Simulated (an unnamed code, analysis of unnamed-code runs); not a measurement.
# Zn3SbN3 (Cm), nudged elastic band: V_Zn hop (2.9 Å) (q = −2), part 2 of 4

Aim: the barrier of one jump in Zn3SbN3 (Cm) at charge −2: V_Zn hop (2.9 Å). The model is a cell of 56 host atoms with 1 Zn taken out; Zn is the atom that moves.

unnamed code; plane-wave PAW DFT, PBEsol; nudged elastic band between two relaxed defect structures at fixed charge in a uniform background.

So far: Set-up; Relaxation of the start point, charge −2.

### 3. Relaxation of the end point, charge −2

Level of this step: plane-wave PAW DFT, PBEsol; relaxation of all atoms of a defect supercell at fixed charge in a uniform background (unnamed code).

The end point is relaxed in the same cell and settings, so that the two energies compare. Atoms more than 3.2 Å from the middle of the hop start where the first relaxation left them, the nearer ones on or close to their ideal places, with small random displacements.

Input file qm2.end/input.yaml:

```yaml
crystal:
  lattice:
    - [6.75971426, -6.53433939, 0.00612541]
    - [6.75971426, 6.53433939, 0.00612541]
    - [-6.39637934, 0.0, 9.04065438]
  atoms:
    - { symbol: Zn, position: [0.18059989, 0.1783737, 0.43918634] }
    - { symbol: Zn, position: [0.34682158, 0.11147182, 0.23383458] }
    - { symbol: Zn, position: [0.12731593, 0.34137119, 0.24300089] }
    - { symbol: Sb, position: [0.46963901, 0.46963901, 0.50000293] }
    - { symbol: "N", position: [0.0286474, 0.29253282, 0.34905008] }
    - { symbol: "N", position: [0.29751371, 0.0294376, 0.35134095] }
    - { symbol: "N", position: [0.15684927, 0.15258629, 0.09759059] }
    - { symbol: Zn, position: [0.17386688, 0.18179304, 0.94150798] }
    - { symbol: Zn, position: [0.33974943, 0.11856034, 0.74005995] }
    - { symbol: Zn, position: [0.12172265, 0.3448593, 0.73855584] }
    - { symbol: Sb, position: [0.47032134, 0.46943194, 1.0006358] }
    - { symbol: "N", position: [0.02976039, 0.30114433, 0.85085894] }
    - { symbol: "N", position: [0.28714637, 0.02924383, 0.85007483] }
    - { symbol: "N", position: [0.15183709, 0.15309191, 0.5934259] }
    - { symbol: Zn, position: [0.18039555, 0.67952706, 0.44299652] }
    - { symbol: Zn, position: [0.34338541, 0.62344264, 0.24331872] }
    - { symbol: Zn, position: [0.12449201, 0.84598983, 0.24283462] }
    - { symbol: Sb, position: [0.47217256, 0.97147602, 0.5056658] }
    - { symbol: "N", position: [0.02964214, 0.79456583, 0.35088297] }
    - { symbol: "N", position: [0.29495179, 0.52975905, 0.35243523] }
    - { symbol: "N", position: [0.15386661, 0.65537867, 0.09700755] }
    - { symbol: Zn, position: [0.17728828, 0.67995901, 0.94093868] }
    - { symbol: Zn, position: [0.34352688, 0.62982835, 0.74445327] }
    - { symbol: Zn, position: [0.11762401, 0.84229396, 0.74161893] }
    - { symbol: Sb, position: [0.46518807, 0.97176296, 1.00385989] }
    - { symbol: "N", position: [0.02893677, 0.79398648, 0.84957044] }
    - { symbol: "N", position: [0.29350805, 0.52958887, 0.8511104] }
    - { symbol: "N", position: [0.1496464, 0.65300066, 0.59511734] }
    - { symbol: Zn, position: [0.67652354, 0.17748486, 0.43750449] }
    - { symbol: Zn, position: [0.84101316, 0.11968011, 0.23494547] }
    - { symbol: Zn, position: [0.62172212, 0.34303863, 0.24179967] }
    - { symbol: Sb, position: [0.96971149, 0.46802676, 0.50053896] }
    - { symbol: "N", position: [0.52522196, 0.29005007, 0.34645353] }
    - { symbol: "N", position: [0.79318142, 0.02742881, 0.34754544] }
    - { symbol: "N", position: [0.64808111, 0.15297243, 0.09365209] }
    - { symbol: Zn, position: [0.67030413, 0.16278413, 0.93034572] }
    - { symbol: Zn, position: [0.84384643, 0.12729188, 0.74139957] }
    - { symbol: Zn, position: [0.62077677, 0.34461118, 0.74179916] }
    - { symbol: Sb, position: [0.97026277, 0.47400671, 1.00333679] }
    - { symbol: "N", position: [0.52479285, 0.29054544, 0.84814039] }
    - { symbol: "N", position: [0.79398648, 0.02893677, 0.84957044] }
    - { symbol: "N", position: [0.65306573, 0.15506957, 0.59455815] }
    - { symbol: Zn, position: [0.67849326, 0.67849326, 0.44043488] }
    - { symbol: Zn, position: [0.84520458, 0.61935545, 0.23883777] }
    - { symbol: Zn, position: [0.62092299, 0.84117702, 0.24018266] }
    - { symbol: Sb, position: [0.96969148, 0.97128351, 0.5001539] }
    - { symbol: "N", position: [0.52939649, 0.79523412, 0.35201535] }
    - { symbol: "N", position: [0.7962002, 0.52641592, 0.34761624] }
    - { symbol: "N", position: [0.65389138, 0.65107306, 0.09584296] }
    - { symbol: Zn, position: [0.67849326, 0.67849326, 0.94043488] }
    - { symbol: Zn, position: [0.621993, 0.84257, 0.740087] }
    - { symbol: Sb, position: [0.96963901, 0.96963901, 1.00000293] }
    - { symbol: "N", position: [0.52893677, 0.79398648, 0.84957044] }
    - { symbol: "N", position: [0.79398648, 0.52893677, 0.84957044] }
    - { symbol: "N", position: [0.65126316, 0.65126316, 0.59434241] }
total_charge: -2
basis:
  ecutwfc: 420
  xc_grid: 2
hamiltonian:
  xc: pbesol
kpoints:
  mp_grid: { grid: [1, 1, 1], shift: [0.25, 0.25, 0.25] }
scf:
  occupations: { method: fixed }
  max_iter: 100
output:
  forces: true
relax:
  f_tol: 0.02
  max_steps: 70
  random_displacement: { amplitude: 0.01, seed: 6479 }
```

Command:

```
$ dft run input.yaml --threads 32 --pin off --max-ram 84787MiB --backend cuda --events-out ev --progress --plain --runs-dir out --max-vram 78GiB
```

Numbers of over 12 decimals in the logs are rounded to 6 here.

The log of the run:

```text
[...]
Crystal: 55 atoms, lattice volume = 799.168 Å³
Basis set: ecut = 420 eV, 15649 PW (Γ), exchange–correlation on 128×128×150 points (8 copies of the dense FFT grid, shifted against one another)
Bands: 314, of which v1, the nominal top of the filled ones, is band 259 counted from 1 (258 counted from 0)
Symmetry: 1 space group operations
k-points: 1
[...]
SCF iter   1: F=—  HF=-135785.409565 eV  |F-HF|=—  |Δ(HF+E_count)|=         —  Δρ=2.61e-2  dr2=4.05e0  ethr=1.77e-3  ⟨swp⟩=5.0  Hψ=1091  notcnv=0  defer=53
[...]
SCF iter   2: F=—  HF=-135784.323194 eV  |F-HF|=—  |Δ(HF+E_count)|=    1.09e0  Δρ=5.07e-3  dr2=1.92e-1  ethr=7.81e-4  ⟨swp⟩=2.0  Hψ=536  notcnv=0  defer=52
[...]
SCF iter  10: F=-135784.138231 eV  HF=-135784.138231 eV  |F-HF|=3.62e-7  |Δ(HF+E_count)|=   2.62e-6  Δρ=1.15e-5  dr2=1.78e-6  ethr=1.93e-9  ⟨swp⟩=2.0  Hψ=1051  notcnv=0
[...]
SCF converged after 8 iterations
[...]
max |Σ_I F_I| component: 4.28e-5 eV/Å
--- Relaxed structure (6 steps of the walk, 6 accepted, 0 SCFs on fresh bases) ---
  F+E_penalty+E_count = -135784.79206050 eV   max|allowed force component| = 1.923e-2 eV/Å
  atoms:
    - { symbol: Zn, position: [0.176834, 0.180753, 0.438496] }
    - { symbol: Zn, position: [0.340260, 0.127631, 0.242437] }
    [... 1 atom left out ...]
    - { symbol: Sb, position: [0.472572, 0.478164, 0.504185] }
    [... 21 atoms left out ...]
    - { symbol: N, position: [0.045233, 0.807941, 0.858323] }
    [... 14 atoms left out ...]
    - { symbol: N, position: [0.794456, 0.027488, 0.853171] }
    [... 1 atom left out ...]
    - { symbol: Zn, position: [0.676556, 0.680356, 0.439403] }
    [... 6 atoms left out ...]
    - { symbol: Zn, position: [0.685091, 0.674248, 0.939949] }
    - { symbol: Zn, position: [0.636619, 0.831456, 0.748075] }
    - { symbol: Sb, position: [0.976037, 0.964877, 0.999171] }
    - { symbol: N, position: [0.531823, 0.792026, 0.855455] }
    - { symbol: N, position: [0.798391, 0.523407, 0.858749] }
    - { symbol: N, position: [0.638217, 0.658613, 0.585089] }
```

It took 4.2 s on 1 × NVIDIA GB200 with 32 threads of Arm Neoverse V2, shared host; peak memory 1.3 GiB; 14 s of CPU time.

Relaxation path:

```
step  energy less that of the first step (eV)  largest force component (eV/Å)
   1                                   0.0000                          1.2846
   2                                  -0.4666                          0.6163
   3                                  -0.5924                          0.3810
   4                                  -0.6402                          0.1061
   5                                  -0.6520                          0.0516
   6                                  -0.6538                          0.0192
```

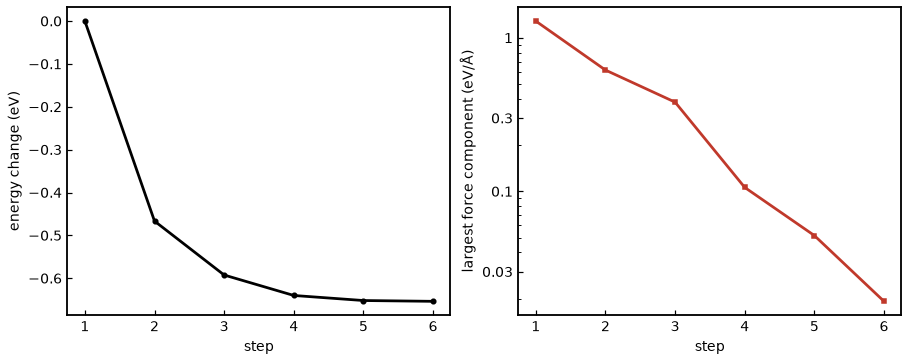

Energy and largest force along the relaxation.

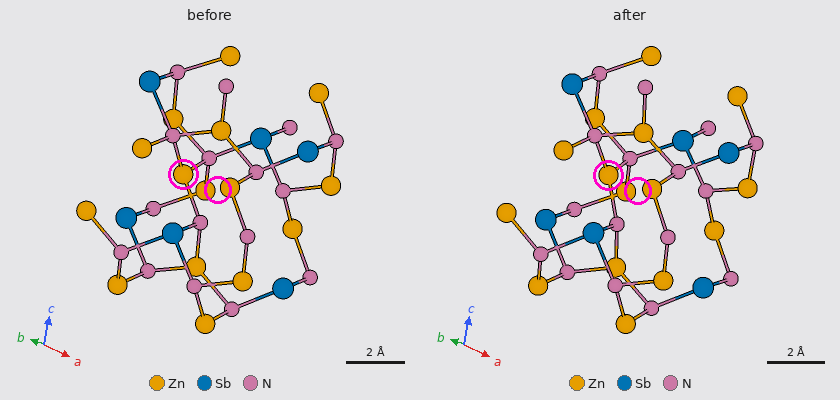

Before and after: the atoms that start within 5 Å of the centre. Zn51, which moves most, is ringed if it is among them. A ring with no atom in it marks the middle of the ideal hop.

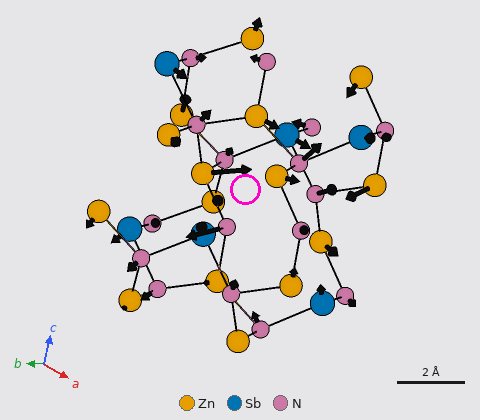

Displacements in the relaxation from the typed sites near the centre, exaggerated; the longest in the cell stands for 0.19 Å. A ring marks the middle of the ideal hop wherever no atom is near it.

The atoms that moved most (Å, from the sites as typed, ahead of the random displacement):

```
atom      dx      dy      dz  length
Zn51  -0.026  -0.169   0.071   0.185
 N26   0.149  -0.016   0.078   0.169
 Zn3  -0.015   0.144  -0.085   0.168
 Zn2   0.011   0.148   0.077   0.167
 N55   0.022   0.132  -0.085   0.159
Zn22  -0.101   0.043  -0.103   0.150
Zn36   0.094   0.043   0.091   0.137
 N12  -0.096  -0.078  -0.012   0.125
```

Neighbours of Zn51 at the end:

```
atom  distance (Å)
 N55         1.867
 N53         1.971
 N41         1.982
Zn50         2.943
Zn36         2.989
Sb52         3.083
 Sb4         3.187
Zn43         3.293
Sb18         3.314
```

Read from the output:

- free energy: -135784.7921 eV
- r.m.s. move of the farther half of the atoms: 0.03929 Å
- largest move from the ideal geometry of this structure, a common shift of the far atoms taken out: 0.1989 Å

The relaxation gained 0.654 eV and ended with a largest force component of 0.019 eV/Å. The end lies within 1 meV of the start.

(Continued in part 3 of 4.)

[Logs are printed without paths, hosts, clocks, repeated set-up lines and the standing remarks that a program may print on its own settings, such as how far it seeks lower states.]

[Hosts, paths, dates, database ids (printed as entryN), source tags and the programs' standing remarks are cut or masked in the printed files.]
